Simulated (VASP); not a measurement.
# ScCl: crystal structure

ScCl, trigonal, space group R3̄m (No. 166), with a = 3.450 Å and c = 27.137 Å. Cell and atoms were relaxed with PBEsol in VASP.

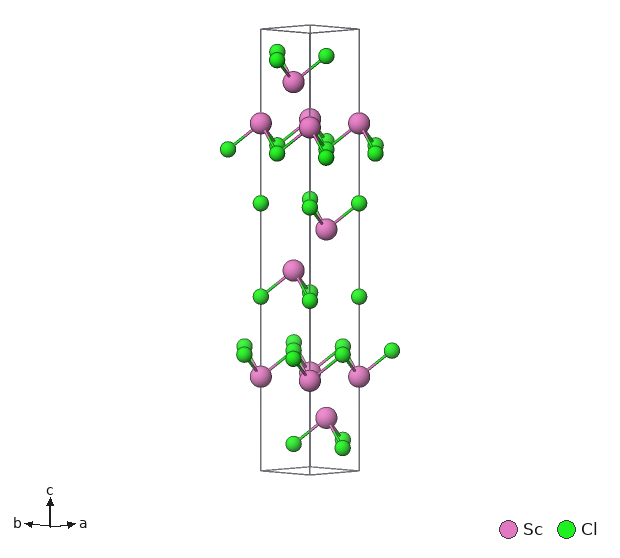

The frame is the conventional cell. Atoms beyond the cell are drawn where they complete the neighbours of those inside.

**How many Cl atoms surround each Sc, and how far away?** Three Cl, 2.56 Å away.

**And seen from Cl: to which atoms is it bound?** To three Sc.

**Which formula do these two numbers give?** Each Sc has 3 bonds to Cl and each Cl has 3 to Sc, so there is 3/3 = 1 Cl for each Sc: ScCl.

Cost of the run (VASP, cell relaxation, PBEsol, ScCl, 4 atoms, k-mesh 16×16×16, cutoff 520 eV): 5.3 min of wall time on 4 MPI ranks of Intel Xeon 6975P-C (Granite Rapids), shared host.
